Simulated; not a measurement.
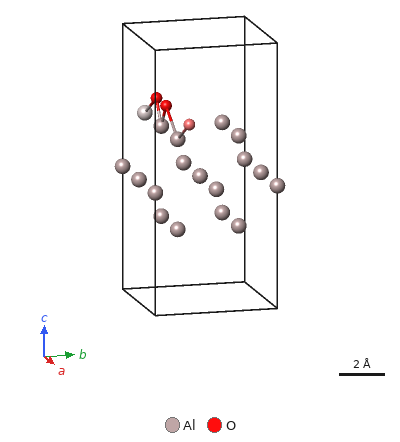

Figure 1. The structure (ball-and-stick view of the cell of the calculation, with the vacuum cut short, seen slightly off an axis; neighbours outside the cell are drawn fainter). An atom can appear more than once, as a periodic image.

## Al6O: single-point calculation (part 1 of 2)

System: Al6O (slab, 14 atoms in the cell).
Method: DFT PBE, scalar-relativistic, plane waves, PAW, PAW set soft_1, spin-polarised.

The structure derives from an entry of the Crystallography Open Database.

**Input**
```yaml
crystal:
  lattice:
    - [5.7135165838, 0.0, 0.0]
    - [0.0, 5.7135165838, 0.0]
    - [0.0, 0.0, 22.1746954225]
  atoms:
    - { symbol: Al, position: [0.25, 0.25, 0.1803857922] }
    - { symbol: Al, position: [0.25, 0.75, 0.1803857922] }
    - { symbol: Al, position: [0.75, 0.25, 0.1803857922] }
    - { symbol: Al, position: [0.75, 0.75, 0.1803857922] }
    - { symbol: Al, position: [0.0, 0.0, 0.2744050915] }
    - { symbol: Al, position: [0.0, 0.5, 0.2744050915] }
    - { symbol: Al, position: [0.5, 0.0, 0.2744050915] }
    - { symbol: Al, position: [0.5, 0.5, 0.2744050915] }
    - { symbol: Al, position: [0.25, 0.25, 0.3686497274] }
    - { symbol: Al, position: [0.25, 0.75, 0.3686497274] }
    - { symbol: Al, position: [0.75, 0.25, 0.3686497274] }
    - { symbol: Al, position: [0.75, 0.75, 0.3686497274] }
    - { symbol: O, position: [0.1046429353, 0.25, 0.4191577492], spin: 1.0 }
    - { symbol: O, position: [0.3953570647, 0.25, 0.4191577492], spin: 1.0 }
basis:
  ecutwfc: 420
kpoints:
  mp_grid: { grid: [5, 5, 1] }
hamiltonian:
  xc: pbe
  pseudopotentials: { kind: paw, paw: { folder: soft_1 } }
scf:
  occupations: { method: gaussian, width: 0.1 }
output:
  forces: true
  eigenvalues: true
  populations: true
  write_density: true
  write_potential: true
  elf: true
  volumetric_format: npy
magnetization:
  spin_polarized: true
efield:
  axis: 3
  dipole_correction: true
  ramp_width: 0.04
```

Run on 2 threads of Arm Neoverse N1, 98 GiB of memory available, shared host.

Launched with:
```bash
dft run input.yaml --threads 2 --pin off --max-ram 6144MiB --backend cpu --events-out ev --progress --plain --runs-dir out
```

**The program's output**
```
Engine: dft, aarch64-unknown-linux-gnu
Pseudopotentials: kind: paw
Pseudopotential: Al, paw, valence charge 3, recommended cutoff 420 eV (normal), [file]
Pseudopotential: O, paw, valence charge 6, recommended cutoff 420 eV (normal), [file]
Functional definition: PBE
  parameter kappa = 0.804
  parameter beta = 0.06672455060314922
  exchange = pbe_x(kappa = kappa, mu = beta*pi^2/3)
  correlation = pbe_c(beta = beta)
Crystal: 14 atoms, lattice volume = 723.877 Å³
Basis set: ecut = 420 eV, 14199 PW (Γ), exchange–correlation on 80×80×300 points (8 copies of the dense FFT grid, shifted against one another)
Bands: 39, of which v1, the nominal top of the filled ones, is band 24 counted from 1 (23 counted from 0)
Symmetry: 4 space group operations
k-points: 9 of 25
Non-local potential: Al, projectors of the file, l = 0: 2, l = 1: 2, l = 2: 1
Non-local potential: O, projectors of the file, l = 0: 2, l = 1: 2, l = 2: 1
PAW form: soft (Blöchl's): semilocal exchange-correlation on the pseudo side does not see the compensation charge
PAW one-centre angular grid: Al, 110 points (default); XC on 64 Gauss nodes
PAW one-centre angular grid: O, 110 points (default); XC on 64 Gauss nodes
Initial density: superposition of atomic densities (neutral atoms: chi_scale 0, normalization atom)
Starting moments: Σ|m| = 2 μB on 2 of 14 sites
Initial wavefunctions: pseudopotential atomic-orbital guess
Functional: x = pbe(κ = 0.804, μ = 0.2195149727645171), c = pbe(β = 0.06672455060314922)
SCF iter   1: F=—  HF=-7582.788337 eV  |F-HF|=—  |Δ(HF+E_count)|=         —  Δρ=4.74e-2 (↑2.03e-2 ↓4.74e-2)  dr2=5.46e1  dr2_m=1.49e0  M=0.065 μB ∫|m|=0.326 μB  β_m=0.30  ethr=3.10e-3  p=0.000 e·Å  D=2.64e-8 V/Å  ΔV_dip=-0.00 eV  dr2_dipole=6.67e0  V_vac-E_F(+/−)=6.62/6.62 eV  ⟨swp⟩=9.5  Hψ=4300  notcnv=0  defer=4
efield: sawtooth ramp at fractional position 0.7798 (placed from the atoms, in the widest stretch of the axis that holds none; the zero of the levels goes with the place), width 0.0400; the density the first Hamiltonian is built on has a dipole p = 0.000 e·Å; the dipole correction subtracts the counter field D = 2.64e-8 V/Å, which shifts the + side's vacuum level by -0.00 eV against the − side's; the planar-averaged density in the ramp window peaks in size at 2.4e-7 e/Å³
preconditioner: auto → LDOS  [metal: Δε(μ)=0.083 eV  Ē_g=7.512 eV  σ=0.100 eV  W_gap=0.41  n_scr=68 (ndim 8)  ℏωp=9.2 eV  f_vac=0.561  D(μ)=4.85/eV (n_scr^D=10)]
spin=Collinear: LDOS preconditioning applied to the charge; magnetization (m = ρ↑ − ρ↓) channel mixes plain (no charge-response kernel on spin).
SCF iter   2: F=—  HF=-7574.200311 eV  |F-HF|=—  |Δ(HF+E_count)|=    8.59e0  Δρ=1.68e-2 (↑8.21e-3 ↓1.68e-2)  dr2=5.62e0  dr2_m=4.38e-1  M=0.369 μB ∫|m|=0.594 μB  β_m=0.30  ethr=3.10e-3  p=-0.161 e·Å  D=-4.03e-2 V/Å  ΔV_dip=0.89 eV  dr2_dipole=4.51e-1  V_vac-E_F(+/−)=6.58/5.68 eV  ⟨swp⟩=3.4  Hψ=1814  notcnv=0  defer=149  κ⁻¹=1.0e0(r=1)
SCF iter   3: F=—  HF=-7573.362969 eV  |F-HF|=—  |Δ(HF+E_count)|=   8.37e-1  Δρ=1.30e-2 (↑1.30e-2 ↓7.97e-3)  dr2=2.33e0  dr2_m=3.26e-1  M=0.249 μB ∫|m|=0.384 μB  β_m=0.30  ethr=3.10e-3  p=-0.233 e·Å  D=-5.82e-2 V/Å  ΔV_dip=1.29 eV  dr2_dipole=1.21e-1  V_vac-E_F(+/−)=6.30/5.01 eV  ⟨swp⟩=2.5  Hψ=1343  notcnv=0  defer=141  κ⁻¹=8.8e-3(r=2)
SCF iter   4: F=—  HF=-7573.359689 eV  |F-HF|=—  |Δ(HF+E_count)|=   3.28e-3  Δρ=1.15e-2 (↑3.94e-3 ↓1.15e-2)  dr2=2.98e0  dr2_m=1.50e-1  M=0.234 μB ∫|m|=0.441 μB  β_m=0.30  ethr=3.10e-3  p=-0.187 e·Å  D=-4.68e-2 V/Å  ΔV_dip=1.04 eV  dr2_dipole=4.38e-1  V_vac-E_F(+/−)=5.92/4.88 eV  ⟨swp⟩=2.8  Hψ=1201  notcnv=0  defer=141  κ⁻¹=5.8e-3(r=3)
SCF iter   5: F=—  HF=-7573.051716 eV  |F-HF|=—  |Δ(HF+E_count)|=   3.08e-1  Δρ=5.18e-3 (↑5.18e-3 ↓3.09e-3)  dr2=1.33e-1  dr2_m=1.00e-1  M=0.224 μB ∫|m|=0.339 μB  β_m=0.30  ethr=3.10e-3  p=-0.245 e·Å  D=-6.12e-2 V/Å  ΔV_dip=1.36 eV  dr2_dipole=1.86e-2  V_vac-E_F(+/−)=5.81/4.45 eV  ⟨swp⟩=2.6  Hψ=1162  notcnv=0  defer=136  κ⁻¹=2.1e-4(r=4)
SCF iter   6: F=—  HF=-7573.076221 eV  |F-HF|=—  |Δ(HF+E_count)|=   2.45e-2  Δρ=3.96e-3 (↑2.04e-3 ↓3.96e-3)  dr2=6.29e-2  dr2_m=5.75e-2  M=0.208 μB ∫|m|=0.327 μB  β_m=0.30  ethr=2.77e-4  p=-0.244 e·Å  D=-6.11e-2 V/Å  ΔV_dip=1.35 eV  dr2_dipole=6.71e-3  V_vac-E_F(+/−)=5.82/4.47 eV  ⟨swp⟩=2.1  Hψ=1062  notcnv=0  defer=139  κ⁻¹=5.2e-5(r=5)
SCF iter   7: F=—  HF=-7573.081973 eV  |F-HF|=—  |Δ(HF+E_count)|=   5.75e-3  Δρ=2.54e-3 (↑2.54e-3 ↓2.46e-3)  dr2=4.22e-3  dr2_m=4.11e-2  M=0.165 μB ∫|m|=0.267 μB  β_m=0.49  ethr=1.31e-4  p=-0.252 e·Å  D=-6.29e-2 V/Å  ΔV_dip=1.40 eV  dr2_dipole=7.48e-4  V_vac-E_F(+/−)=5.79/4.39 eV  ⟨swp⟩=1.7  Hψ=797  notcnv=0  defer=139
Mixer restart at iter 7: flushing history
spin-set hold released at iteration 7 (site moments contracting): the magnetisation degrees of freedom join the quasi-Newton model from the next iteration; the mixer history was flushed
SCF iter   8: F=—  HF=-7573.092886 eV  |F-HF|=—  |Δ(HF+E_count)|=   1.09e-2  Δρ=1.74e-3 (↑1.74e-3 ↓1.63e-3)  dr2=2.61e-3  dr2_m=1.86e-2  M=0.129 μB ∫|m|=0.218 μB  β_m=0.63  ethr=8.78e-6  p=-0.251 e·Å  D=-6.28e-2 V/Å  ΔV_dip=1.39 eV  dr2_dipole=5.39e-4  V_vac-E_F(+/−)=5.78/4.39 eV  ⟨swp⟩=2.0  Hψ=1036  notcnv=0  defer=139
density mixer auto → msr1: a metal under ldos (density of states about μ 0.83 of a free-electron gas's, 68 screened modes)
SCF iter   9: F=—  HF=-7573.105093 eV  |F-HF|=—  |Δ(HF+E_count)|=   1.22e-2  Δρ=3.27e-4 (↑3.27e-4 ↓2.81e-4)  dr2=2.51e-4  dr2_m=6.03e-4  M=0.041 μB ∫|m|=0.085 μB  β_m=0.81  ethr=5.44e-6  p=-0.249 e·Å  D=-6.22e-2 V/Å  ΔV_dip=1.38 eV  dr2_dipole=4.13e-5  V_vac-E_F(+/−)=5.76/4.38 eV  ⟨swp⟩=3.2  Hψ=1303  notcnv=0  defer=139
SCF iter  10: F=—  HF=-7573.106939 eV  |F-HF|=—  |Δ(HF+E_count)|=   1.85e-3  Δρ=9.75e-5 (↑9.56e-5 ↓9.75e-5)  dr2=1.95e-5  dr2_m=5.74e-5  M=0.010 μB ∫|m|=0.026 μB  β_m=0.91  ethr=5.24e-7  p=-0.249 e·Å  D=-6.23e-2 V/Å  ΔV_dip=1.38 eV  dr2_dipole=3.71e-7  V_vac-E_F(+/−)=5.75/4.37 eV  ⟨swp⟩=3.4  Hψ=1377  notcnv=0  defer=139
SCF iter  11: F=—  HF=-7573.106981 eV  |F-HF|=—  |Δ(HF+E_count)|=   4.21e-5  Δρ=3.22e-5 (↑3.22e-5 ↓2.81e-5)  dr2=4.92e-6  dr2_m=4.91e-6  M=0.003 μB ∫|m|=0.010 μB  β_m=0.95  ethr=4.07e-8  p=-0.249 e·Å  D=-6.23e-2 V/Å  ΔV_dip=1.38 eV  dr2_dipole=2.32e-7  V_vac-E_F(+/−)=5.75/4.37 eV  ⟨swp⟩=2.9  Hψ=1392  notcnv=0  defer=139
SCF iter  12: F=—  HF=-7573.106993 eV  |F-HF|=—  |Δ(HF+E_count)|=   1.21e-5  Δρ=1.09e-5 (↑7.90e-6 ↓1.09e-5)  dr2=1.01e-6  dr2_m=3.88e-7  M=0.001 μB ∫|m|=0.004 μB  β_m=0.94  ethr=1.02e-8  p=-0.249 e·Å  D=-6.22e-2 V/Å  ΔV_dip=1.38 eV  dr2_dipole=3.63e-8  V_vac-E_F(+/−)=5.75/4.37 eV  ⟨swp⟩=2.6  Hψ=1163  notcnv=0  defer=139
SCF iter  13: F=—  HF=-7573.106996 eV  |F-HF|=—  |Δ(HF+E_count)|=   2.19e-6  Δρ=2.91e-6 (↑2.91e-6 ↓2.54e-6)  dr2=7.75e-8  dr2_m=3.76e-8  M=0.000 μB ∫|m|=0.001 μB  β_m=0.94  ethr=2.08e-10  p=-0.249 e·Å  D=-6.23e-2 V/Å  ΔV_dip=1.38 eV  dr2_dipole=4.17e-9  V_vac-E_F(+/−)=5.75/4.37 eV  ⟨swp⟩=30.0  Hψ=8379  notcnv=0
SCF iter  14: F=—  HF=-7573.106996 eV  |F-HF|=—  |Δ(HF+E_count)|=   3.26e-7  Δρ=9.89e-7 (↑8.76e-7 ↓9.89e-7)  dr2=6.40e-9  dr2_m=4.58e-9  M=0.000 μB ∫|m|=0.000 μB  β_m=0.97  ethr=1.62e-10  p=-0.249 e·Å  D=-6.23e-2 V/Å  ΔV_dip=1.38 eV  dr2_dipole=6.32e-10  V_vac-E_F(+/−)=5.75/4.37 eV  ⟨swp⟩=13.2  Hψ=4808  notcnv=0
SCF iter  15: F=—  HF=-7573.106996 eV  |F-HF|=—  |Δ(HF+E_count)|=   4.82e-8  Δρ=2.76e-7 (↑2.56e-7 ↓2.76e-7)  dr2=6.33e-10  dr2_m=3.79e-10  M=-0.000 μB ∫|m|=0.000 μB  β_m=0.98  ethr=1.33e-11  p=-0.249 e·Å  D=-6.23e-2 V/Å  ΔV_dip=1.38 eV  dr2_dipole=7.94e-13  V_vac-E_F(+/−)=5.75/4.37 eV  ⟨swp⟩=11.5  Hψ=4289  notcnv=0
SCF iter  16: F=-7573.106996 eV  HF=-7573.106996 eV  |F-HF|=8.90e-10  |Δ(HF+E_count)|=   6.34e-9  Δρ=9.25e-8 (↑9.25e-8 ↓7.72e-8)  dr2=9.57e-11  dr2_m=3.08e-11  M=-0.000 μB ∫|m|=0.000 μB  ethr=1.32e-12  p=-0.249 e·Å  D=-6.23e-2 V/Å  ΔV_dip=1.38 eV  dr2_dipole=2.54e-13  V_vac-E_F(+/−)=5.75/4.37 eV  ⟨swp⟩=9.9  Hψ=3877  notcnv=0
SCF 1 converged in 16 iterations: F = -7573.106996 eV  dr2 = 9.57e-11
  greatest PAW one-centre occupation: 0.895 electrons in one spin orbital (limit 2), on the O atom at site 13 (counted from 0), in its partial waves of l = 0
```

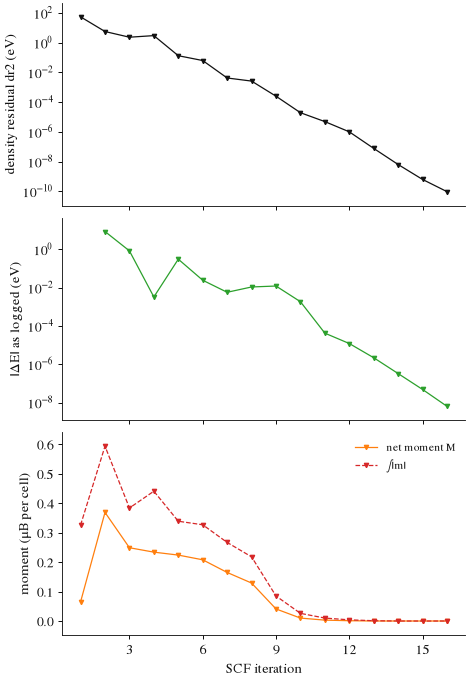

Figure 2. Convergence of the self-consistent field: density residual dr2, size of the energy change and magnetic moment against the SCF iteration. The residual falls almost steadily, with no more than small rises. The net moment goes from 0.1 to 0.0 μB per cell, and ∫|m| falls to zero.

The PBE single point behind this (14 atoms in its input) needed 1.7 min on 2 threads of Arm Neoverse N1. The machine was shared with other jobs. The program was a development build.
